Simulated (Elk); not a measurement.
Program: Elk.

```
tasks
  0
  110
  115

xctype
  20

rgkmax
  8.0

gmaxvr
  16.0

lmaxapw
  10

lmaxo
  7

lmaxi
  3

nrmtscf
  2.0

nempty
  8

epspot
  1e-06

epsengy
  1e-05

maxscl
  120

hmaxvr
  6.0

lradstp
  4

swidth
  0.002

tforce
  .true.

ptnucl
  .false.

sppath
  './'

avec
  5.90112398202 0.00000000000 0.00000000000
  0.00000000000 5.90112398202 0.00000000000
  0.00000000000 0.00000000000 5.90112398202

atoms
  2
  'Li.in'
  1
  0.500000000000 0.500000000000 0.500000000000   0.000 0.000 0.000
  'Ag.in'
  1
  0.000000000000 0.000000000000 0.000000000000   0.000 0.000 0.000

ngridk
  9 9 9
```

Command:
```bash
OMP_NUM_THREADS=1 elk
```

Will this run converge, and how?

Answer. The run gave up at step 120 without converging. The potential change stalls around 2 × 10⁻⁴ from about step 16 on.

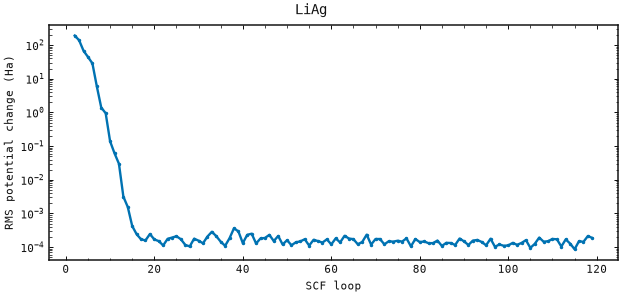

SCF loops of a calculation: RMS potential change. The target for the potential change is 10⁻⁶ Ha, and the program also tests an averaged energy change.

The Elk run behind this (2 atoms in its input) lasted 99 s of wall time on one thread of Arm Neoverse V1. The host was shared, so the time is rough.
